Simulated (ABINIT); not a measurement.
# LiTaO3 (R3c): bands and cutoff in G0W0 with ABINIT

Aim: raise bands and screening cutoff together for LiTaO3 (R3c) and follow gap and time.

Method: PBE and many-body steps on it, plane waves, in ABINIT 10.8.3.

**1. The structure**

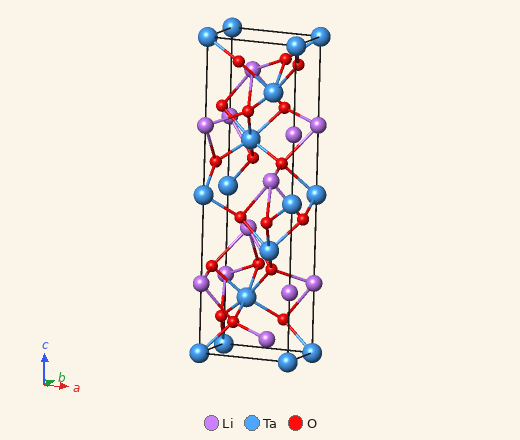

The cell as given, slightly off an axis (lithium purple, tantalum blue, oxygen red). This picture shows the conventional cell, with its axes. Bonds to atoms that aren't drawn are left out. Some periodic images of atoms are drawn too.

As a file:

```cif
data_structure
_symmetry_space_group_name_H-M 'R3c:H'
_symmetry_Int_Tables_number 161
_cell_length_a 5.1540
_cell_length_b 5.1540
_cell_length_c 13.7830
_cell_angle_alpha 90.000
_cell_angle_beta 90.000
_cell_angle_gamma 120.000
_cell_volume 317.08
loop_
_atom_site_label
_atom_site_type_symbol
_atom_site_symmetry_multiplicity
_atom_site_Wyckoff_symbol
_atom_site_fract_x
_atom_site_fract_y
_atom_site_fract_z
_atom_site_occupancy
Li1 Li 6 a 0.66667 0.33333 0.05253 1
Ta1 Ta 6 a 0.66667 0.33333 0.33243 1
O1 O 18 b 0.01004 0.38280 0.26353 1
```

The cell and positions come from the Crystallography Open Database and are kept as given unless a step says otherwise. Spin-orbit coupling is left out unless a step names it.

**2. Empty states on the mesh, 2×2×2 mesh, 569 bands**

This step: ABINIT 10.8.3; DFT, PBE, plane waves, norm-conserving pseudopotentials.

The sums over transitions need many empty states on a uniform mesh; this step solves for them.

run.abi reads:

```
acell 3*1.0 Angstrom
rprim 
  2.576999999999 1.487831643701 4.594333333300
  -2.576999999999 1.487831643701 4.594333333300
  -0.000000000000 -2.975663287402 4.594333333300
ntypat 3
znucl 3 73 8
natom 10
typat 1 1 2 2 3 3 3 3 3 3
xred 
  0.280800000000 0.280800000000 0.280800000000
  0.780800000000 0.780800000000 0.780800000000
  0.000900000000 0.000900000000 0.000900000000
  0.500900000000 0.500900000000 0.500900000000
  0.119270000000 0.363700000000 0.726430000000
  0.726430000000 0.119270000000 0.363700000000
  0.363700000000 0.726430000000 0.119270000000
  0.226430000000 0.863700000000 0.619270000000
  0.863700000000 0.619270000000 0.226430000000
  0.619270000000 0.226430000000 0.863700000000
pp_dirpath "pseudos"
pseudos "Li.upf, Ta.upf, O.upf"
ecut 36
ngkpt 2 2 2
nshiftk 1
shiftk 0 0 0
kptopt 1
chksymbreak 0
iscf -2
irdden 1
istwfk *1
nband 569
nbdbuf 50
tolwfr 1e-09
nstep 60
prtvol 0
indata_prefix "in"
outdata_prefix "out"
tmpdata_prefix "tmp"
```

On the command line:

```bash
$ OMP_NUM_THREADS=2 mpirun -n 4 abinit run.abi > log
```

Numbers of over 12 decimals in the logs are rounded to 6 here.

Output:

```text
.Version 10.8.3 of ABINIT. v10.8.2 released Aug 2026.

 Symmetries : space group R3 c (#161); Bravais hR (rhombohedral)
[... echo of the input left out ...]
== DATASET  1 ==================================================================
-   mpi_nproc: 4, omp_nthreads: 2 (-1 if OMP is not activated)

--- !DatasetInfo
iteration_state: {dtset: 1, }
dimensions: {natom: 10, nkpt: 4, mband: 569, nsppol: 1, nspinor: 1, nspden: 1, mpw: 7372, }
cutoff_energies: {ecut:  36.0, pawecutdg:  -1.0, }
[...]
5.93526    5.93526    5.95477    5.97327    5.97329    5.99860    6.01674    6.01688
   6.04339    6.05960    6.06669    6.06793    6.07051    6.07545    6.08058    6.10322
   6.14954
 prteigrs : prtvol=0 or 1, do not print more k-points.

== END DATASET(S) ==============================================================
================================================================================

 -outvars: echo values of variables after computation  --------
            nband         569
             nkpt           4
          spgroup         161
 [... the other variables as echoed above ...]

 Calculation completed.
```

It took 3.6 min on 4 MPI ranks of Arm Neoverse V2, shared host; peak memory 0.68 GiB.

This step gave:

```
gap                                                           : 3.950 eV
k of the valence top                                          : 0, 0, 0
k of the conduction bottom                                    : 0, 0, 0
least direct gap                                              : 3.950 eV
k points computed                                             : 4
lowest point of the top converged band, above the valence top : 149.2150 eV
```

On this mesh the gap is 3.950 eV.

The density comes from a self-consistent run that is not shown.

**3. Screening, 2×2×2 mesh, 130 bands, screening to 68.6 eV**

The RPA dielectric matrix is built and inverted for each q.

This step: RPA screening on PBE, plane waves, norm-conserving pseudopotentials.

Edit run.abi of step 2 so:

```diff
@@ -28,10 +28,11 @@
 chksymbreak 0
-iscf -2
-irdden 1
 istwfk *1
-nband 569
-nbdbuf 50
-tolwfr 1e-09
-nstep 60
-prtvol 0
+occopt 1
+irdwfk 1
+optdriver 3
+nband 130
+ecuteps 2.52
+inclvkb 2
+awtr 1
+symchi 1
 indata_prefix "in"
```

On the command line:

```bash
$ OMP_NUM_THREADS=1 mpirun -n 8 abinit run.abi > log
```

Output:

```text
.Version 10.8.3 of ABINIT. v10.8.2 released Aug 2026.

 Symmetries : space group R3 c (#161); Bravais hR (rhombohedral)
[... echo of the input left out ...]
== DATASET  1 ==================================================================
-   mpi_nproc: 8, omp_nthreads: 1 (-1 if OMP is not activated)

--- !DatasetInfo
iteration_state: {dtset: 1, }
dimensions: {natom: 10, nkpt: 4, mband: 130, nsppol: 1, nspinor: 1, nspden: 1, mpw: 7372, }
cutoff_energies: {ecut:  36.0, pawecutdg:  -1.0, }
electrons: {nelect:   6.80000000E+01, charge:   0.00000000E+00, occopt:   1.00000000E+00, tsmear:   1.00000000E-02, }

 SCREENING: Calculation of the susceptibility and dielectric matrices

 Based on a program developped by R.W. Godby, V. Olevano, G. Onida, and L. Reining.
 Incorporated in ABINIT by V. Olevano, G.-M. Rignanese, and M. Torrent.
.Using double precision arithmetic ; gwpc =  8

[... cell and pseudopotentials left out ...]
--------------------------------------------------------------------------------

 ==== K-mesh for the wavefunctions ====
 Number of points in the irreducible wedge :     4
[... list of points left out ...]
 Together with  6 symmetry operations and time-reversal symmetry
 yields     8 points in the full Brillouin Zone.

 ==== Q-mesh for the screening function ====
 Number of points in the irreducible wedge :     4
[... list of points left out ...]
 Together with  6 symmetry operations and time-reversal symmetry
 yields     8 points in the full Brillouin Zone.

 setmesh: FFT mesh size selected  =    36x   36x   36
          total number of points  =        46656

 vcoul_init : cutoff-mode = AUXILIARY_FUNCTION
 q-points for optical limit:   1
     1)      0.000010    0.000020    0.000030

- screening: taking advantage of time-reversal symmetry
- Maximum band index for partially occupied states nbvw = 34
- Remaining bands to be divided among processors   nbcw = 96
- Number of bands treated by each node ~12

 Number of electrons calculated from density =   68.0000; Expected =   68.0000
 average of density, n =  0.095339
 r_s =    1.3579
 omega_plasma =   29.7845 [eV]

 calculating chi0 at frequencies [eV] :
  1    0.000000E+00    0.000000E+00
  2    0.000000E+00    2.978453E+01

--------------------------------------------------------------------------------
  q-point number  1        q = ( 0.000000, 0.000000, 0.000000) [r.l.u.]
--------------------------------------------------------------------------------
[... chi0 elements left out ...]
 For q-point:  0.000010 0.000020 0.000030
  dielectric constant =   5.1033
  dielectric constant without local fields =   5.4640

  Average fulfillment of the sum rule on Im[epsilon] for q-point    1 :     57.77  [%]
[... wings left out ...]
  q-point number  2        q = ( 0.500000, 0.000000, 0.000000) [r.l.u.]
--------------------------------------------------------------------------------
[... chi0 elements left out ...]
  Average fulfillment of the sum rule on Im[epsilon] for q-point    2 :     64.57  [%]

 [... 2 further q-points ...]
```

Elapsed: 20 s, on 8 MPI ranks; peak memory 2.9 GiB.

This step gave:

```yaml
eps_infinity_with_local_fields_on_this_mesh_along_the_program_s_q_direction: 5.103
the_same_without_local_fields: 5.464
plasma_frequency: 29.78 eV
plane_waves_in_the_screening_matrix: 139
```

Local fields lower ε∞ by 7 %. On a Γ-centred mesh this coarse the value itself is usually too large, while a short band sum pulls it down.

**4. 130 bands, 68.6 eV**

The self-energy is evaluated for the states that the input lists, and the levels follow from it, in one-shot runs by the linearised quasiparticle equation.

This step: G0W0 on PBE, plane waves, norm-conserving pseudopotentials.

Edit run.abi of step 3 so:

```diff
@@ -31,8 +31,21 @@
 irdwfk 1
-optdriver 3
+optdriver 4
 nband 130
+gwcalctyp 0
+ecutsigx 36
+symsigma 1
+nkptgw 4
+kptgw 
+  0.0000000000 0.0000000000 0.0000000000
+  0.5000000000 0.0000000000 0.0000000000
+  0.5000000000 0.5000000000 0.0000000000
+  0.5000000000 0.5000000000 0.5000000000
+bdgw 
+  33 36
+  33 36
+  33 36
+  31 36
 ecuteps 2.52
-inclvkb 2
-awtr 1
-symchi 1
+irdscr 1
+ppmodel 1
 indata_prefix "in"
```

Output:

```text
.Version 10.8.3 of ABINIT. v10.8.2 released Aug 2026.

 Symmetries : space group R3 c (#161); Bravais hR (rhombohedral)
[... echo of the input left out ...]
== DATASET  1 ==================================================================
-   mpi_nproc: 8, omp_nthreads: 1 (-1 if OMP is not activated)

--- !DatasetInfo
iteration_state: {dtset: 1, }
dimensions: {natom: 10, nkpt: 4, mband: 130, nsppol: 1, nspinor: 1, nspden: 1, mpw: 7372, }
cutoff_energies: {ecut:  36.0, pawecutdg:  -1.0, }
electrons: {nelect:   6.80000000E+01, charge:   0.00000000E+00, occopt:   1.00000000E+00, tsmear:   1.00000000E-02, }

 SIGMA: Calculation of the GW corrections

 Based on a program developped by R.W. Godby, V. Olevano, G. Onida, and L. Reining.
 Incorporated in ABINIT by V. Olevano, G.-M. Rignanese, and M. Torrent.
.Using double precision arithmetic ; gwpc =  8

[... cell and pseudopotentials left out ...]
--------------------------------------------------------------------------------

 ==== K-mesh for the wavefunctions ====
 Number of points in the irreducible wedge :     4
[... list of points left out ...]
 Together with  6 symmetry operations and time-reversal symmetry
 yields     8 points in the full Brillouin Zone.

 ==== Q-mesh for screening function ====
 Number of points in the irreducible wedge :     4
[... list of points left out ...]
 Together with  6 symmetry operations and time-reversal symmetry
 yields     8 points in the full Brillouin Zone.

 vcoul_init : cutoff-mode = AUXILIARY_FUNCTION
 q-points for optical limit:   1
     1)      0.000010    0.000020    0.000030
 setmesh: FFT mesh size selected  =    60x   60x   60
          total number of points  =       216000

 Number of electrons calculated from density =   68.0000; Expected =   68.0000
 average of density, n =  0.095339
 r_s =    1.3579
 omega_plasma =   29.7845 [eV]

 === KS Band Gaps ===
  >>>> For spin  1
   Minimum direct gap =   3.9498 [eV], located at k-point      :   0.0000  0.0000  0.0000
   Fundamental gap    =   3.9498 [eV], Top of valence bands at :   0.0000  0.0000  0.0000
                                       Bottom of conduction at :   0.0000  0.0000  0.0000
 SIGMA fundamental parameters:
 PLASMON POLE MODEL  1
 number of plane-waves for SigmaX                 7325
 number of plane-waves for SigmaC and W            139
 number of plane-waves for wavefunctions          7325
 number of bands                                   130
 number of independent spin polarizations            1
 number of spinorial components                      1
 number of k-points in IBZ                           4
 number of q-points in IBZ                           4
 number of symmetry operations                       6
 number of k-points in BZ                            8
 number of q-points in BZ                            8
 number of frequencies for dSigma/dE                 9
 frequency step for dSigma/dE [eV]                0.25
 number of omega for Sigma on real axis              0
 max omega for Sigma on real axis  [eV]           0.00
 zcut for avoiding poles [eV]                     0.10

 EPSILON^-1 parameters (SCR file):
 dimension of the eps^-1 matrix on file            139
 dimension of the eps^-1 matrix used               139
 number of plane-waves for wavefunctions          7325
 number of bands                                   130
 number of q-points in IBZ                           4
 number of frequencies                               2
 number of real frequencies                          1
 number of imag frequencies                          1

 matrix elements of self-energy operator (all in [eV])

 Perturbative Calculation

--- !SelfEnergy_ee
iteration_state: {dtset: 1, }
kpoint     : [   0.000,    0.000,    0.000, ]
spin       : 1
KS_gap     :    3.950
QP_gap     :    5.694
Delta_QP_KS:    1.744
data: !SigmaeeData |
     Band     E0 <VxcDFT>   SigX SigC(E0)      Z dSigC/dE  Sig(E)    E-E0       E
       33   4.290 -19.940 -24.508   4.732   0.791  -0.264 -19.811   0.129   4.419
       34   4.290 -19.940 -24.508   4.732   0.791  -0.264 -19.811   0.129   4.419
       35   8.239 -15.743  -9.741  -3.764   0.837  -0.194 -13.870   1.874  10.113
       36   8.239 -15.743  -9.741  -3.764   0.837  -0.194 -13.870   1.874  10.113

--- !SelfEnergy_ee
iteration_state: {dtset: 1, }
kpoint     : [   0.500,    0.000,    0.000, ]
spin       : 1
KS_gap     :    4.948
QP_gap     :    6.799
Delta_QP_KS:    1.850
data: !SigmaeeData |
     Band     E0 <VxcDFT>   SigX SigC(E0)      Z dSigC/dE  Sig(E)    E-E0       E
       33   4.071 -19.580 -24.213   4.727   0.791  -0.264 -19.506   0.074   4.145
       34   4.071 -19.580 -24.213   4.727   0.791  -0.264 -19.506   0.074   4.145
[...]
--- !SelfEnergy_ee
iteration_state: {dtset: 1, }
kpoint     : [   0.500,    0.500,    0.000, ]
spin       : 1
KS_gap     :    4.242
QP_gap     :    6.041
Delta_QP_KS:    1.799
data: !SigmaeeData |
     Band     E0 <VxcDFT>   SigX SigC(E0)      Z dSigC/dE  Sig(E)    E-E0       E
[...]
--- !SelfEnergy_ee
iteration_state: {dtset: 1, }
kpoint     : [   0.500,    0.500,    0.500, ]
spin       : 1
KS_gap     :    5.580
QP_gap     :    7.444
Delta_QP_KS:    1.864
data: !SigmaeeData |
     Band     E0 <VxcDFT>   SigX SigC(E0)      Z dSigC/dE  Sig(E)    E-E0       E
[...]
34   4.015 -19.540 -24.177   4.716   0.792  -0.263 -19.477   0.063   4.078
       35   9.595 -16.352 -10.148  -3.878   0.829  -0.207 -14.426   1.927  11.522
       36   9.595 -16.352 -10.148  -3.878   0.829  -0.207 -14.426   1.927  11.522

 New Fermi energy :        2.388356E-01 Ha ,    6.499047E+00 eV

 === QP Band Gaps ===
  >>>> For spin  1
   Minimum direct gap =   5.6940 [eV], located at k-point      :   0.0000  0.0000  0.0000
   Fundamental gap    =   5.6940 [eV], Top of valence bands at :   0.0000  0.0000  0.0000
                                       Bottom of conduction at :   0.0000  0.0000  0.0000

== END DATASET(S) ==============================================================
================================================================================

 -outvars: echo values of variables after computation  --------
           etotal      0.0000000000E+00
            nband         130
             nkpt           4
          spgroup         161
 [... the other variables as echoed above ...]

 Calculation completed.
```

The job ended after 5.4 s (8 MPI ranks; peak memory 1.7 GiB).

This step gave:

| Quantity | Value |
| --- | --- |
| G0W0 gap on the mesh | 5.694 eV |
| starting gap on the mesh | 3.950 eV |
| k of the valence top | 0, 0, 0 |
| k of the conduction bottom | 0, 0, 0 |
| Z at the valence top | 0.791 |
| Z at the conduction bottom | 0.837 |
| least direct G0W0 gap on the computed points | 5.694 eV |

The gap on the mesh goes from 3.95 eV to 5.69 eV, a correction of +1.74 eV.

**5. Screening, 2×2×2 mesh, 180 bands, screening to 90.6 eV**

This step: RPA screening on PBE, plane waves, norm-conserving pseudopotentials.

Edit run.abi of step 4 so:

```diff
@@ -31,21 +31,8 @@
 irdwfk 1
-optdriver 4
-nband 130
-gwcalctyp 0
-ecutsigx 36
-symsigma 1
-nkptgw 4
-kptgw 
-  0.0000000000 0.0000000000 0.0000000000
-  0.5000000000 0.0000000000 0.0000000000
-  0.5000000000 0.5000000000 0.0000000000
-  0.5000000000 0.5000000000 0.5000000000
-bdgw 
-  33 36
-  33 36
-  33 36
-  31 36
-ecuteps 2.52
-irdscr 1
-ppmodel 1
+optdriver 3
+nband 180
+ecuteps 3.33
+inclvkb 2
+awtr 1
+symchi 1
 indata_prefix "in"
```

Output:

```text
.Version 10.8.3 of ABINIT. v10.8.2 released Aug 2026.

 Symmetries : space group R3 c (#161); Bravais hR (rhombohedral)
[... echo of the input left out ...]
== DATASET  1 ==================================================================
-   mpi_nproc: 8, omp_nthreads: 1 (-1 if OMP is not activated)

--- !DatasetInfo
iteration_state: {dtset: 1, }
dimensions: {natom: 10, nkpt: 4, mband: 180, nsppol: 1, nspinor: 1, nspden: 1, mpw: 7372, }
cutoff_energies: {ecut:  36.0, pawecutdg:  -1.0, }
electrons: {nelect:   6.80000000E+01, charge:   0.00000000E+00, occopt:   1.00000000E+00, tsmear:   1.00000000E-02, }

 SCREENING: Calculation of the susceptibility and dielectric matrices

 Based on a program developped by R.W. Godby, V. Olevano, G. Onida, and L. Reining.
 Incorporated in ABINIT by V. Olevano, G.-M. Rignanese, and M. Torrent.
.Using double precision arithmetic ; gwpc =  8

[... cell and pseudopotentials left out ...]
--------------------------------------------------------------------------------

 ==== K-mesh for the wavefunctions ====
 Number of points in the irreducible wedge :     4
[... list of points left out ...]
 Together with  6 symmetry operations and time-reversal symmetry
 yields     8 points in the full Brillouin Zone.

 ==== Q-mesh for the screening function ====
 Number of points in the irreducible wedge :     4
[... list of points left out ...]
 Together with  6 symmetry operations and time-reversal symmetry
 yields     8 points in the full Brillouin Zone.

 setmesh: FFT mesh size selected  =    40x   40x   40
          total number of points  =        64000

 vcoul_init : cutoff-mode = AUXILIARY_FUNCTION
 q-points for optical limit:   1
     1)      0.000010    0.000020    0.000030

- screening: taking advantage of time-reversal symmetry
- Maximum band index for partially occupied states nbvw = 34
- Remaining bands to be divided among processors   nbcw = 146
- Number of bands treated by each node ~18

 Number of electrons calculated from density =   68.0000; Expected =   68.0000
 average of density, n =  0.095339
 r_s =    1.3579
 omega_plasma =   29.7845 [eV]

 calculating chi0 at frequencies [eV] :
  1    0.000000E+00    0.000000E+00
  2    0.000000E+00    2.978453E+01

--------------------------------------------------------------------------------
  q-point number  1        q = ( 0.000000, 0.000000, 0.000000) [r.l.u.]
--------------------------------------------------------------------------------
[... chi0 elements left out ...]
 For q-point:  0.000010 0.000020 0.000030
  dielectric constant =   5.0912
  dielectric constant without local fields =   5.4781

  Average fulfillment of the sum rule on Im[epsilon] for q-point    1 :     67.97  [%]
[... wings left out ...]
  q-point number  2        q = ( 0.500000, 0.000000, 0.000000) [r.l.u.]
--------------------------------------------------------------------------------
[... chi0 elements left out ...]
  Average fulfillment of the sum rule on Im[epsilon] for q-point    2 :     73.30  [%]

 [... 2 further q-points ...]
```

Run time: 33 s. Hardware: 8 MPI ranks; peak memory 3.4 GiB; 4.3 min of CPU time.

This step gave:

- ε∞ with local fields, on this mesh, along the program's q direction: 5.091
- the same without local fields: 5.478
- plasma frequency: 29.78 eV
- plane waves in the screening matrix: 199

(Continued in part 2 of 2.)

[Paths, hosts, dates, memory and timing lines, banners, echoed tables and standing remarks are left out of the program output.]

[Logs are printed without paths, hosts, clocks, repeated set-up lines and the standing remarks that a program may print on its own settings, such as how far it seeks lower states.]

[Runs of the session that timed out or met a known fault of the program may be left out.]

[Hosts, paths, dates, database ids (printed as entryN), source tags and the programs' standing remarks are cut or masked in the printed files.]

[G0W0 gaps are taken among the corrected bands and points alone; a level outside them can change the order at an edge.]

[Where the unnamed code stands beside ABINIT at settings called matched, ABINIT's density can come from a denser mesh and the files from another edition; pairs whose starting gaps differed by over 0.03 eV were left out, so agreement reads better than it is.]
